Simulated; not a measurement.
System: the Sn⁸⁺ ion, configuration [Ar] 3d10 4s2 4p5 4d7 (high spin). Method: scalar-relativistic Kohn-Sham, PBE, spin-polarised, spherical densities, finite nucleus; computed with the in-house radial solver.

```
Z 50
configuration [Ar] 3d10 4s2 4p5 4d7
relativity scalar-relativistic
functional pbe,pbe
spin polarised
nucleus finite rms 4.6519 fm
c 137.035999084
```

Wanted: the electron density ρ(r) on a logarithmic scale.

The density falls from 120000 electrons/bohr³ at the inner end (r = 0.0010 bohr) to 0.001 at r = 2.33 bohr, a common measure of the size of an atom or ion. The steps in the slope mark the shells; the radial density has its minima at 0.040, 0.17 and 0.58 bohr.

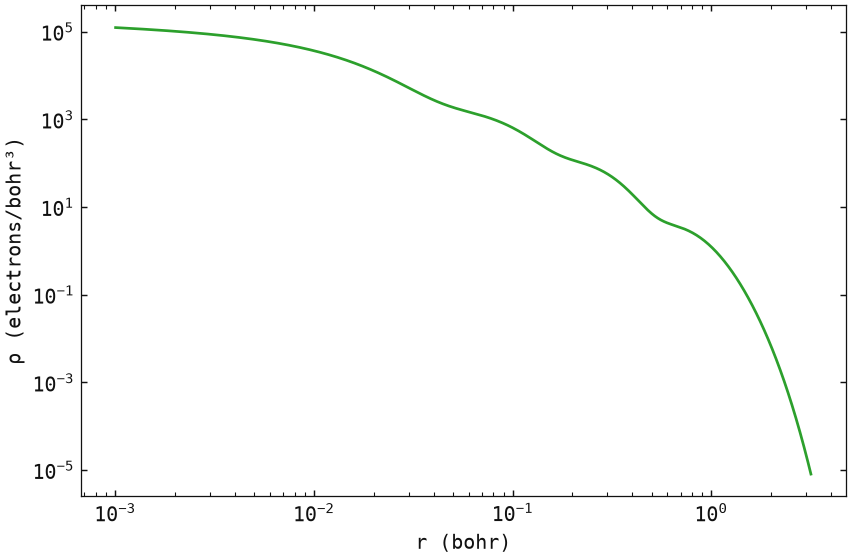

Run time: the run behind this took 0.16 s (wall time) on one thread (processor not recorded).
